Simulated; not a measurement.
SrMoO₄: single-point calculation

SrMoO₄ (12 atoms in the cell), computed with DFT PBEsol, scalar-relativistic, plane waves, PAW, no spin polarisation.

The structure derives from a Materials Project entry. Figures and captions count atoms from 1; the log counts them from 0 in places.

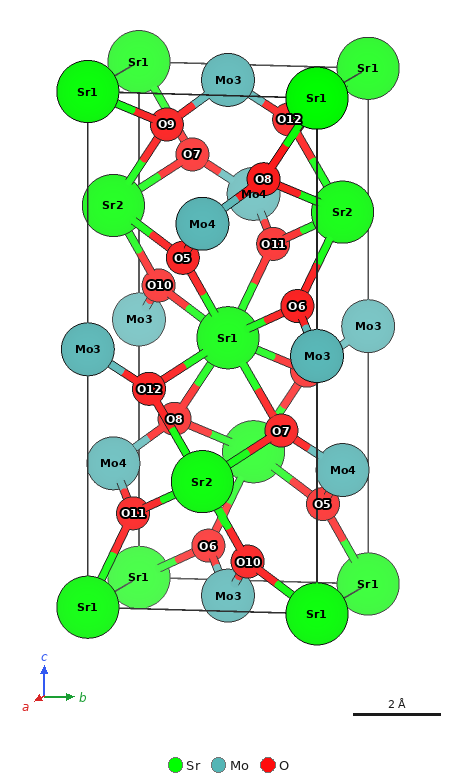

*The structure as given in the input (ball-and-stick view of the cell 2 times as large as that of the calculation, set on its symmetry axes, seen slightly off an axis; atoms are numbered from 1 in the order of the input).*

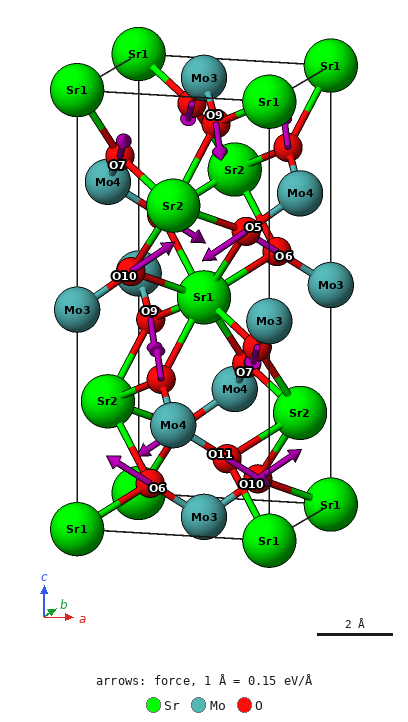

*Forces on the atoms as pink arrows (ball-and-stick view of the cell 2 times as large as that of the calculation, set on its symmetry axes, seen slightly off an axis; atoms are numbered from 1 in the order of the input).*

The largest act on all 8 O atoms (0.22 eV/Å). The geometry is not a stationary point of this energy.

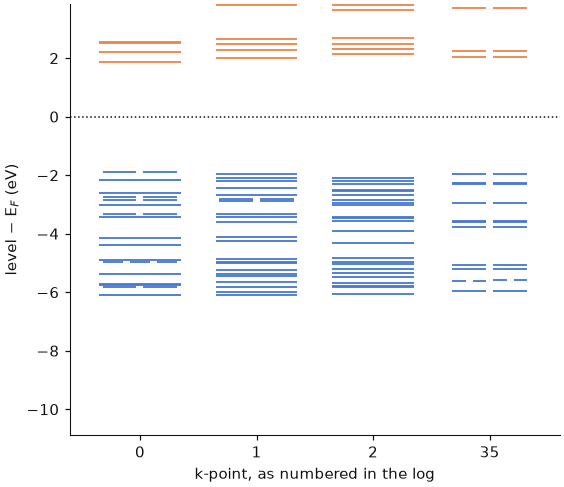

*Kohn–Sham levels near the Fermi level (dotted) at the few k-points that the log prints; levels within 0.02 eV of each other stand side by side.*

Among these points the highest filled and lowest empty levels are 3.76 eV apart, which is the gap on the mesh.

The input that produced these results follows, with the program's output.

Input
```yaml
crystal:
  lattice:
    - [-2.7041664606, 2.7041664606, 5.9904487099]
    - [2.7041664606, -2.7041664606, 5.9904487099]
    - [2.7041664606, 2.7041664606, -5.9904487099]
  atoms:
    - { symbol: Sr, position: [0.0, 0.0, 0.0] }
    - { symbol: Sr, position: [0.75, 0.25, 0.5] }
    - { symbol: Mo, position: [0.5, 0.5, 0.0] }
    - { symbol: Mo, position: [0.25, 0.75, 0.5] }
    - { symbol: O, position: [0.03036182, 0.43255632, 0.12585917] }
    - { symbol: O, position: [0.44330285, 0.34549735, 0.62585917] }
    - { symbol: O, position: [0.09549735, 0.96963818, 0.4021945] }
    - { symbol: O, position: [0.56744368, 0.69330285, 0.5978055] }
    - { symbol: O, position: [0.18255632, 0.55669715, 0.9021945] }
    - { symbol: O, position: [0.71963818, 0.81744368, 0.37414083] }
    - { symbol: O, position: [0.30669715, 0.90450265, 0.87414083] }
    - { symbol: O, position: [0.65450265, 0.28036182, 0.0978055] }
basis:
  ecutwfc: 420
kpoints:
  mp_grid: { grid: [6, 6, 6] }
hamiltonian:
  xc: pbesol
scf:
  occupations: { method: gaussian, width: 0.1 }
output:
  forces: true
  stress: true
  eigenvalues: true
```

Command:
```bash
dft run input.yaml --threads 8 --pin off --max-ram 14336MiB --backend cpu --events-out ev --progress --plain --runs-dir out
```

Log
```
Engine: dft, aarch64-unknown-linux-gnu
Pseudopotentials: kind: paw
Pseudopotential: Sr, paw, valence charge 10, recommended cutoff 420 eV (normal), Sr.paw
Pseudopotential: Mo, paw, valence charge 14, recommended cutoff 420 eV (normal), Mo.paw
Pseudopotential: O, paw, valence charge 6, recommended cutoff 420 eV (normal), O.paw
Functional definition: PBEsol
  exchange = pbesol_x
  correlation = pbesol_c
Crystal: 12 atoms, lattice volume = 175.221 Å³
Basis set: ecut = 420 eV, 3429 PW (Γ), exchange–correlation on 96×96×96 points (8 copies of the dense FFT grid, shifted against one another)
Bands: 60, of which v1, the nominal top of the filled ones, is band 48 counted from 1 (47 counted from 0)
Symmetry: 8 space group operations
Space group: I41/a (ITA 88), of the structure as read, at distance tolerance 5.6e-5 Å
k-points: 36 of 216
Non-local potential: Sr, projectors of the file, l = 0: 3, l = 1: 2, l = 2: 2
Non-local potential: Mo, projectors of the file, l = 0: 3, l = 1: 2, l = 2: 2, l = 3: 1
Non-local potential: O, projectors of the file, l = 0: 2, l = 1: 2, l = 2: 1
PAW form: soft (Blöchl's): semilocal exchange-correlation on the pseudo side does not see the compensation charge
PAW frozen core: Sr, regenerated for the run's functional, and the local potential with it (the file was generated under x = pbe(κ = 0.804, μ = 0.2195149727645171), c = pbe(β = 0.06672455060314922))
PAW frozen core: Mo, regenerated for the run's functional, and the local potential with it (the file was generated under x = pbe(κ = 0.804, μ = 0.2195149727645171), c = pbe(β = 0.06672455060314922))
PAW frozen core: O, regenerated for the run's functional, and the local potential with it (the file was generated under x = pbe(κ = 0.804, μ = 0.2195149727645171), c = pbe(β = 0.06672455060314922))
PAW one-centre angular grid: Sr, 110 points (default); XC on 64 Gauss nodes
PAW one-centre angular grid: Mo, 590 points (default); XC on 64 Gauss nodes
PAW one-centre angular grid: O, 110 points (default); XC on 64 Gauss nodes
Initial density: superposition of atomic densities (neutral atoms: chi_scale 0, normalization atom), corrected by the library's trained network
Initial wavefunctions: pseudopotential atomic-orbital guess
Functional: x = pbesol(κ = 0.804, μ = 0.12345679012345678), c = pbesol(β = 0.046)
SCF iter   1: F=—  HF=-21276.975218 eV  |F-HF|=—  |Δ(HF+E_count)|=         —  Δρ=1.44e-2  dr2=3.16e-1  ethr=1.77e-3  ⟨swp⟩=9.6  Hψ=10499  notcnv=0
preconditioner: auto → Resta (q_TF=auto, 2.468 Å⁻¹)  ε∞=4.8  [insulator: Δε(μ)=3.622 eV  Ē_g=12.539 eV  σ=0.100 eV  W_gap=1.00  n_scr=36 (ndim 8)  ℏωp=24.5 eV  f_vac=0.052  D(μ)=0.00/eV (n_scr^D=0)  ε∞_Penn≈4.8]
SCF iter   2: F=—  HF=-21276.925191 eV  |F-HF|=—  |Δ(HF+E_count)|=   5.00e-2  Δρ=6.31e-3  dr2=9.50e-2  ethr=3.29e-4  ⟨swp⟩=2.0  Hψ=3837  notcnv=0  defer=287
SCF iter   3: F=—  HF=-21276.909415 eV  |F-HF|=—  |Δ(HF+E_count)|=   1.58e-2  Δρ=1.54e-3  dr2=4.94e-3  ethr=9.89e-5  ⟨swp⟩=2.4  Hψ=2846  notcnv=0  defer=215
automatic band count: iteration 3 solves 58 bands in place of 60: the levels show a gap, and the empty bands left out lie too high to hold charge; the band table lists the bands solved (type scf.n_extra_bands for more)
SCF iter   4: F=—  HF=-21276.908826 eV  |F-HF|=—  |Δ(HF+E_count)|=   5.89e-4  Δρ=4.57e-4  dr2=3.13e-4  ethr=5.15e-6  ⟨swp⟩=2.0  Hψ=2736  notcnv=0  defer=107
automatic band count: iteration 4 solves 55 bands in place of 58: the levels show a gap, and the empty bands left out lie too high to hold charge; the band table lists the bands solved (type scf.n_extra_bands for more)
SCF iter   5: F=—  HF=-21276.908961 eV  |F-HF|=—  |Δ(HF+E_count)|=   1.35e-4  Δρ=1.28e-4  dr2=6.33e-5  ethr=3.26e-7  ⟨swp⟩=2.8  Hψ=3526  notcnv=0  defer=107
SCF iter   6: F=—  HF=-21276.908777 eV  |F-HF|=—  |Δ(HF+E_count)|=   1.84e-4  Δρ=3.37e-5  dr2=3.23e-6  ethr=6.60e-8  ⟨swp⟩=2.0  Hψ=2249  notcnv=0  defer=107
SCF iter   7: F=-21276.908780 eV  HF=-21276.908780 eV  |F-HF|=9.20e-8  |Δ(HF+E_count)|=   2.68e-6  Δρ=5.11e-6  dr2=5.49e-8  ethr=1.04e-10  ⟨swp⟩=10.1  Hψ=10728  notcnv=0
SCF 1 converged in 7 iterations: F = -21276.908780 eV  dr2 = 5.49e-8
  greatest PAW one-centre occupation: 0.999 electrons in one spin orbital (limit 2), on the Mo atom at site 3 (counted from 0), in its partial waves of l = 0
SCF converged after 7 iterations
Free energy (F): -21276.908780 eV
Harris-Foulkes:  -21276.908780 eV  (|F-HF|=9.20e-8)
Internal energy: -21276.908780 eV  (E = F + TS)
E sigma→0 (E₀):  -21276.908780 eV
Fermi energy:    8.107473 eV
--- Per-component energies (eV) ---
  E_band       = -709.053016
  E_kinetic    = 2761.545292
  E_local      = -7197.001404  (includes V_loc(G=0)·N_el)
  E_nonlocal   = 1078.422539
  E_hartree    = 2413.199152
  E_xc         = -1287.367740
  E_vxc        = -1522.682932  (∫ρ·V_xc dr)
  E_paw        = -12792.389699  (= ΣΔE_a)
  E_vpaw       = -655.755099  (= ΣTr[D̂ρ^β])
  E_aug_tail   = 0.019823  (compensation charges beyond the density's cutoff)
  E_ewald      = -6254.306339
  E_core_change = 0.969597  (= ΣΔE_core)
  E_smearing   = -0.000000  (= −TS)
  E_closure    = -0.000000  (closes the sum)
  Σ components = -21276.908780   (vs F -21276.908780, Δ=0.00e0)
--- Forces (eV/Å), atoms counted from 1 ---
  atom   1  Sr    -0.00000000    -0.00000000    -0.00000000
  atom   2  Sr     0.00000000    -0.00000000     0.00000000
  atom   3  Mo    -0.00000000     0.00000000    -0.00000000
  atom   4  Mo     0.00000000     0.00000000     0.00000000
  atom   5  O     -0.16416398    -0.07444876    -0.11859136
  atom   6  O     -0.16416398    -0.07444876     0.11859136
  atom   7  O      0.07444876    -0.16416398     0.11859136
  atom   8  O     -0.07444876     0.16416398     0.11859136
  atom   9  O      0.07444876    -0.16416398    -0.11859136
  atom  10  O      0.16416398     0.07444876     0.11859136
  atom  11  O      0.16416398     0.07444876    -0.11859136
  atom  12  O     -0.07444876     0.16416398    -0.11859136
  max |Σ_I F_I| component: 2.78e-17 eV/Å
--- Stress (GPa, compression-positive) ---
       -0.358518      -0.000000       0.000000
        0.000000      -0.358518       0.000000
        0.000000       0.000000      -0.443272
  P = ⅓ Tr σ = -0.3868 GPa (-3.868 kbar)
--- Band table (eV; the first three rows and the last of 36) ---
  k-point 0: bands = ["-54.3094", "-54.3083", "-28.6766", "-28.6766", "-28.6724", "-28.6724", "-28.6424", "-28.6220", "-25.4056", "-25.3745", "-10.3026", "-10.0687", "-9.7454", "-9.7454", "-9.6152", "-9.6050", "-9.5653", "-9.5653", "-7.3404", "-7.3404", "-7.3340", "-7.1951", "-7.1951", "-7.1224", "2.0223", "2.2774", "2.2774", "2.3526", "2.3960", "2.7183", "3.1423", "3.1423", "3.1493", "3.1938", "3.7220", "3.9612", "4.6859", "4.7665", "4.7665", "5.0983", "5.2573", "5.2573", "5.3592", "5.3592", "5.5038", "5.9316", "6.2252", "6.2252", "9.9879", "10.3182", "10.6317", "10.6701", "11.9864", "11.9864", "12.0142"]
  k-point 1: bands = ["-54.3093", "-54.3083", "-28.6767", "-28.6764", "-28.6731", "-28.6728", "-28.6406", "-28.6231", "-25.4031", "-25.3764", "-10.3328", "-10.0402", "-9.7806", "-9.7349", "-9.6628", "-9.6492", "-9.5813", "-9.4286", "-7.3926", "-7.3282", "-7.2584", "-7.2540", "-7.2122", "-7.0806", "2.0229", "2.1278", "2.2995", "2.4724", "2.6473", "2.7323", "2.8752", "3.1051", "3.1394", "3.2341", "3.8670", "3.9876", "4.5205", "4.6660", "4.7660", "5.2134", "5.2254", "5.2839", "5.2843", "5.4320", "5.6669", "5.9068", "6.0137", "6.1589", "10.1166", "10.3968", "10.5738", "10.7527", "11.9104", "11.9883", "12.2485"]
  k-point 2: bands = ["-54.3091", "-54.3085", "-28.6766", "-28.6758", "-28.6747", "-28.6738", "-28.6362", "-28.6263", "-25.3970", "-25.3819", "-10.2638", "-9.9607", "-9.8618", "-9.7569", "-9.6939", "-9.6769", "-9.5720", "-9.4534", "-7.4102", "-7.3330", "-7.3015", "-7.2467", "-7.1654", "-7.0551", "2.0508", "2.2694", "2.3299", "2.4210", "2.6330", "2.7747", "2.8923", "3.0702", "3.1537", "3.2711", "3.7913", "4.2087", "4.5377", "4.6475", "4.6830", "5.0900", "5.1644", "5.2713", "5.4210", "5.5562", "5.6008", "5.7938", "5.8999", "6.0059", "10.2431", "10.4045", "10.5760", "10.7905", "11.7551", "11.9064", "12.1701"]
  k-point 35: bands = ["-54.3088", "-54.3088", "-28.6801", "-28.6801", "-28.6688", "-28.6688", "-28.6323", "-28.6323", "-25.3899", "-25.3899", "-10.2564", "-10.2564", "-9.8455", "-9.8455", "-9.5218", "-9.5218", "-9.4302", "-9.4302", "-7.4857", "-7.4857", "-7.2439", "-7.2439", "-7.0897", "-7.0897", "2.1639", "2.1639", "2.5059", "2.5059", "2.5086", "2.5086", "2.9090", "2.9090", "3.0287", "3.0287", "4.3300", "4.3300", "4.5000", "4.5000", "4.5539", "4.5539", "5.1427", "5.1427", "5.7963", "5.7963", "5.8538", "5.8538", "6.1481", "6.1481", "10.1469", "10.1469", "10.3667", "10.3667", "11.8313", "11.8313", "12.6998"]
```

Key numbers

| quantity | value |
| --- | --- |
| outcome | converged |
| space group (tolerance 0.01 Å) | I4₁/a (88) |
| electrons treated | 96 |
| free energy | −21276.9088 eV |
| Fermi energy | 8.107 eV |
| gap on the k-point mesh | 3.76 eV |
| pressure | −0.39 GPa |
| largest force (length of the vector) | 0.216 eV/Å |
| hardware | 8 threads of Arm Neoverse V2, 24 GiB of memory available, shared host |
| wall time | 2.5 s (CPU time 18 s) |
| peak memory | 0.92 GiB |
